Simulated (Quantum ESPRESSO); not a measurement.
# Band structure of WS₂

Tungstenite (WS₂), trigonal, space group R3m (No. 160), with a = 3.158 Å and c = 18.490 Å. The plot shows bands computed with PBEsol in Quantum ESPRESSO (a plane-wave cutoff of 844 eV). Dots are the computed points. Zero is the top of the valence band.

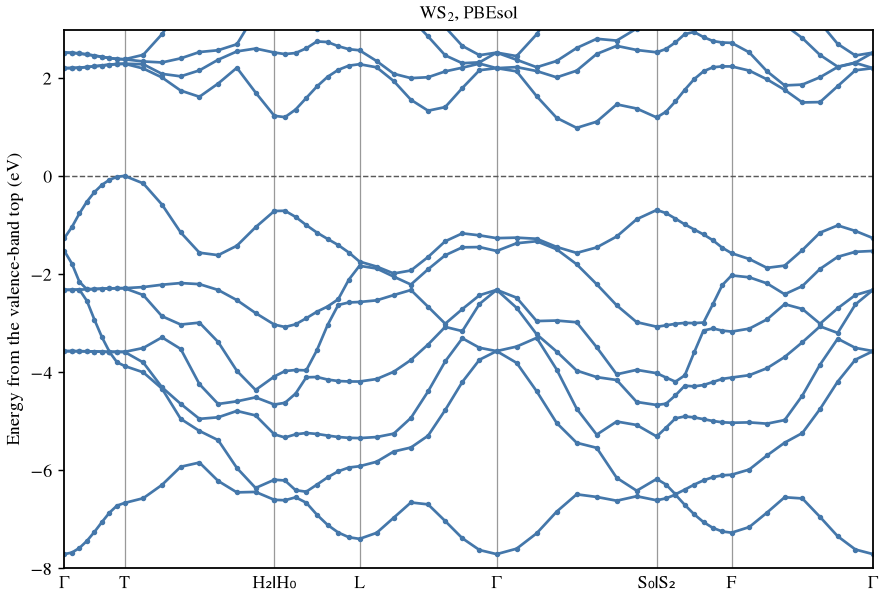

Along this path the valence-band top lies at T and the conduction-band bottom between Γ and S₀ (about 50 % of the way from Γ). The gap between them is 0.98 eV and indirect; the smallest vertical gap is 1.89 eV, at S₀. The uppermost set of filled bands, seven in number, spans 7.7 eV on these lines. PBEsol as a rule gives too small a gap, so the measured one is probably larger. The run leaves out spin–orbit coupling, which for W splits and shifts bands noticeably.

Wall times in the study that this comes from, which may hold more runs than are used here (Quantum ESPRESSO's pw.x, PBEsol, WS2, 3 atoms, cutoff 62 Ry), all on 4 MPI ranks of Arm Neoverse V1, shared host:

| run | k-mesh | wall time |
| --- | --- | --- |
| SCF | 8×8×8 | 49 s |
| bands at fixed density | – | 14 s |

Each time is that of one step. Some steps read the files of earlier runs, which need not all be listed here.

[This study's Quantum ESPRESSO runs used version 7.5.]
